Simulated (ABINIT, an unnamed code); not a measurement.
## Si3N4 (Fd-3m): one start, several treatments of the self-energy

How much does the gap of Si3N4 (Fd-3m) depend on the approximation to the self-energy?

Program: ABINIT 10.8.3. Level of theory: PBE and many-body steps on it, plane waves. Results are calculated unless marked as measured.

**Experimental background.**

- Gap 4.3 ± 0.25 eV: gap from soft X-ray absorption and emission edges; soft X-ray absorption and emission spectroscopy; powder (earlier literature measurement) (quoted in “Photoluminescence and electronic transitions in cubic silicon nitride”, 2016, pmc:4698759).

This is a report of a sequence of runs, with most program output left out.

### Step 1. Set-up

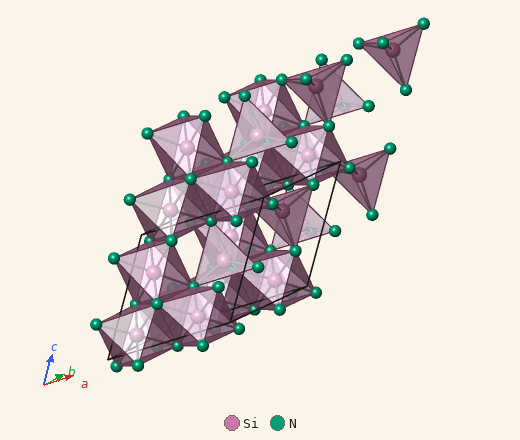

Start, viewed slightly off an axis; silicon pink, nitrogen teal. 1×2×2 cells are drawn. Some periodic images of atoms are drawn too.

The cell and positions are those that the Materials Project relaxed with its own functionals (PBE, PBE+U or r2SCAN), kept fixed. This is not the form that Si3N4 usually takes at ambient conditions.

### Step 2. Empty states on the mesh, 4×4×4 mesh, 941 bands

This step: ABINIT 10.8.3; DFT, PBE, plane waves, norm-conserving pseudopotentials.

The sums over transitions need many empty states on a uniform mesh; this step solves for them.

The input, run.abi:

```
acell 3*1.0 Angstrom
rprim 
  -0.000000000000 3.893718000000 3.893718000000
  3.893718000000 0.000000000000 3.893718000000
  3.893718000000 3.893718000000 -0.000000000000
ntypat 2
znucl 14 7
natom 14
typat 1 1 1 1 1 1 2 2 2 2 2 2 2 2
xred 
  0.125000000000 0.125000000000 0.625000000000
  0.125000000000 0.625000000000 0.125000000000
  0.625000000000 0.125000000000 0.125000000000
  0.125000000000 0.125000000000 0.125000000000
  0.750000000000 0.750000000000 0.750000000000
  0.500000000000 0.500000000000 0.500000000000
  0.367563000000 0.367563000000 0.367563000000
  0.352689000000 0.882437000000 0.882437000000
  0.882437000000 0.882437000000 0.352689000000
  0.882437000000 0.352689000000 0.882437000000
  0.367563000000 0.367563000000 0.897311000000
  0.367563000000 0.897311000000 0.367563000000
  0.882437000000 0.882437000000 0.882437000000
  0.897311000000 0.367563000000 0.367563000000
pp_dirpath "pseudos"
pseudos "Si.upf, N.upf"
ecut 36
ngkpt 4 4 4
nshiftk 1
shiftk 0 0 0
kptopt 1
chksymbreak 0
iscf -2
irdden 1
istwfk *1
nband 941
nbdbuf 84
tolwfr 1e-09
nstep 60
prtvol 0
indata_prefix "in"
outdata_prefix "out"
tmpdata_prefix "tmp"
```

Command:

```bash
$ OMP_NUM_THREADS=2 mpirun -n 8 abinit run.abi > log
```

It took 39 min on 8 MPI ranks of Arm Neoverse N1, shared host; peak memory 2 GiB.

This step gave:

```yaml
gap: 3.398 eV
k_of_the_valence_top: -0.25, 0.25, 0
k_of_the_conduction_bottom: 0, 0, 0
least_direct_gap: 3.407 eV
k_points_computed: 8
lowest_point_of_the_top_converged_band_above_the_valence_top: 191.8030 eV
```

On this mesh the gap is 3.398 eV.

The density comes from a self-consistent run that is not shown.

### Step 3. Screening, 4×4×4 mesh, 368 bands, screening to 212.2 eV

The RPA dielectric matrix is built and inverted for each q.

This step: RPA screening on PBE, plane waves, norm-conserving pseudopotentials.

run.abi: that of step 2 with these lines changed.

```diff
@@ -32,10 +32,11 @@
 chksymbreak 0
-iscf -2
-irdden 1
 istwfk *1
-nband 941
-nbdbuf 84
-tolwfr 1e-09
-nstep 60
-prtvol 0
+occopt 1
+irdwfk 1
+optdriver 3
+nband 368
+ecuteps 7.8
+inclvkb 2
+awtr 1
+symchi 1
 indata_prefix "in"
```

Command:

```bash
$ OMP_NUM_THREADS=1 mpirun -n 16 abinit run.abi > log
```

Wall time 29 min (16 MPI ranks); peak memory 17 GiB; 7.8 h of CPU time.

Numbers from this step:

| Quantity | Value |
| --- | --- |
| ε∞ with local fields, on this mesh, along the program's q direction | 4.986 |
| the same without local fields | 5.433 |
| plasma frequency | 27.34 eV |
| plane waves in the screening matrix | 869 |

Local fields lower ε∞ by 8 %.

### Step 4. G0W0, Godby-Needs plasmon pole

The self-energy is evaluated for the states that the input lists, and the levels follow from it, in one-shot runs by the linearised quasiparticle equation.

This step: G0W0 on PBE, plane waves, norm-conserving pseudopotentials.

run.abi: that of step 3 with these lines changed.

```diff
@@ -35,8 +35,17 @@
 irdwfk 1
-optdriver 3
+optdriver 4
 nband 368
+gwcalctyp 0
+ecutsigx 36
+symsigma 1
+nkptgw 2
+kptgw 
+  -0.2500000000 0.2500000000 0.0000000000
+  0.0000000000 0.0000000000 0.0000000000
+bdgw 
+  31 34
+  30 35
 ecuteps 7.8
-inclvkb 2
-awtr 1
-symchi 1
+irdscr 1
+ppmodel 1
 indata_prefix "in"
```

The job ended after 4.4 min (16 MPI ranks; peak memory 14 GiB; 70 min of CPU time).

Numbers from this step:

```
G0W0 gap on the points computed              : 4.472 eV
starting gap on the mesh                     : 3.398 eV
k of the valence top                         : -0.25, 0.25, 0
k of the conduction bottom                   : 0, 0, 0
Z at the valence top                         : 0.806
Z at the conduction bottom                   : 0.839
least direct G0W0 gap on the computed points : 4.519 eV
```

The gap on the mesh goes from 3.40 eV to 4.47 eV, a correction of +1.07 eV.

### Step 5. G0W0, Engel-Farid plasmon pole

run.abi: that of step 4 with these lines changed.

```diff
@@ -49,3 +49,3 @@
 irdscr 1
-ppmodel 1
+ppmodel 4
 indata_prefix "in"
```

Elapsed: 4 min, on 16 MPI ranks; peak memory 12 GiB; 65 min of CPU time.

This step gave:

| Item | Value |
| --- | --- |
| G0W0 gap on the points computed | 4.531 eV |
| starting gap on the mesh | 3.398 eV |
| k of the valence top | -0.25, 0.25, 0 |
| k of the conduction bottom | 0, 0, 0 |
| Z at the valence top | 0.819 |
| Z at the conduction bottom | 0.85 |
| least direct G0W0 gap on the computed points | 4.58 eV |

Against G0W0 in ABINIT (4×4×4 mesh, 368 bands, screening to 212.2 eV, Godby-Needs plasmon pole), the gap moves by +0.059 eV.

### Step 6. G0W0, von der Linden-Horsch plasmon pole

run.abi: that of step 5 with these lines changed.

```diff
@@ -49,3 +49,3 @@
 irdscr 1
-ppmodel 4
+ppmodel 3
 indata_prefix "in"
```

Run time: 4.3 min. Hardware: 16 MPI ranks; peak memory 12 GiB.

Numbers from this step:

| Property | Result |
| --- | --- |
| G0W0 gap on the points computed | 4.395 eV |
| starting gap on the mesh | 3.398 eV |
| k of the valence top | -0.25, 0.25, 0 |
| k of the conduction bottom | 0, 0, 0 |
| least direct G0W0 gap on the computed points | 4.445 eV |

Against G0W0 in ABINIT (4×4×4 mesh, 368 bands, screening to 212.2 eV, Godby-Needs plasmon pole), the gap moves by −0.077 eV.

### Step 7. One-shot Hartree-Fock

This step: one-shot Hartree-Fock on PBE, plane waves, norm-conserving pseudopotentials.

run.abi: that of step 6 with these lines changed.

```diff
@@ -36,4 +36,4 @@
 optdriver 4
-nband 368
-gwcalctyp 0
+nband 36
+gwcalctyp 5
 ecutsigx 36
@@ -47,5 +47,4 @@
   30 35
-ecuteps 7.8
-irdscr 1
-ppmodel 3
+ixc_sigma 40
+fftgw 31
 indata_prefix "in"
```

The job ended after 6.9 s (16 MPI ranks; peak memory 5 GiB; 1.8 min of CPU time).

This step gave:

```yaml
quasiparticle_gap_on_the_points_computed: 11.82 eV
starting_gap_on_the_mesh: 3.398 eV
k_of_the_valence_top: -0.25, 0.25, 0
k_of_the_conduction_bottom: 0, 0, 0
least_direct_quasiparticle_gap_on_the_computed_points: 11.85 eV
```

Against G0W0 in ABINIT (4×4×4 mesh, 368 bands, screening to 212.2 eV, Godby-Needs plasmon pole), the gap moves by +7.344 eV.

### Step 8. Side by side

Times are wall times on 16 MPI ranks of Arm Neoverse N1, shared host, good to a factor of about two. A run's time includes the screening step that it read.

| run | mesh | bands | screening cutoff (eV) | DFT gap (eV) | gap on the mesh (eV) | direct (eV) | ε∞ used | time |
| --- | --- | --- | --- | --- | --- | --- | --- | --- |
| G0W0, Godby-Needs plasmon pole | 4×4×4 | 368 | 212.2 | 3.398 | 4.472 | 4.519 | 4.99 | 34 min |
| G0W0, Engel-Farid plasmon pole | 4×4×4 | 368 | 212.2 | 3.398 | 4.531 | 4.580 | 4.99 | 33 min |
| G0W0, von der Linden-Horsch plasmon pole | 4×4×4 | 368 | 212.2 | 3.398 | 4.395 | 4.445 | 4.99 | 34 min |
| one-shot Hartree-Fock | 4×4×4 | - | - | 3.398 | 11.816 | 11.850 | - | 6.9 s |

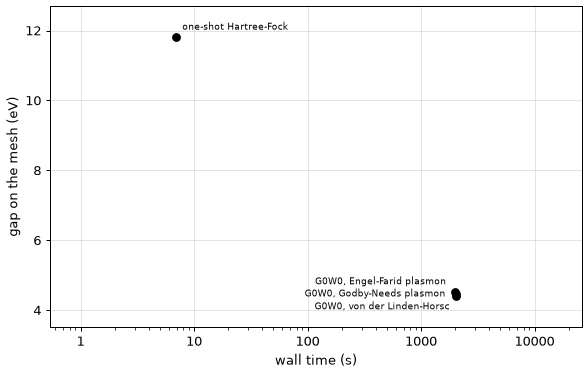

Result against wall time.

### Step 9. What came out

```
G0W0, Godby-Needs plasmon pole           : 4.472 eV
G0W0, Engel-Farid plasmon pole           : 4.531 eV
G0W0, von der Linden-Horsch plasmon pole : 4.395 eV
one-shot Hartree-Fock                    : 11.816 eV
known limits                             : not at the basis limit
```

G0W0, Engel-Farid plasmon pole: +0.059 eV against G0W0, Godby-Needs plasmon pole. G0W0, von der Linden-Horsch plasmon pole: −0.077 eV against G0W0, Godby-Needs plasmon pole. One-shot Hartree-Fock: +7.344 eV against G0W0, Godby-Needs plasmon pole. Bare exchange alone opens the gap to 11.82 eV; against G0W0, correlation takes back 7.34 eV. Against experiment, by G0W0, Godby-Needs plasmon pole: the gap of 4.47 eV lies +0.17 eV from the measured 4.3 ± 0.25 eV (electronic, quoted 2016). These are gaps on the mesh, at modest bands and cutoff. The calculation has static nuclei and no excitons; a measured gap holds zero-point and thermal motion, which mostly lowers it. Bands and cutoff are finite, so the gap is not at the basis limit. The miss can reach some tenths of an eV and take either sign; the mesh is an error of its own. In the G0W0 runs levels were corrected at 2 k points alone, so a gap called «on the mesh» is the least over those, and an edge elsewhere would be missed.

[Paths, hosts, dates, memory and timing lines, banners, echoed tables and standing remarks are left out of the program output.]

[Logs are printed without paths, hosts, clocks, repeated set-up lines and the standing remarks that a program may print on its own settings, such as how far it seeks lower states.]

[Runs of the session that timed out or met a known fault of the program may be left out.]

[Hosts, paths, dates, database ids (printed as entryN), source tags and the programs' standing remarks are cut or masked in the printed files.]

[G0W0 gaps are taken among the corrected bands and points alone; a level outside them can change the order at an edge.]

[Where the unnamed code stands beside ABINIT at settings called matched, ABINIT's density can come from a denser mesh and the files from another edition; pairs whose starting gaps differed by over 0.03 eV were left out, so agreement reads better than it is.]
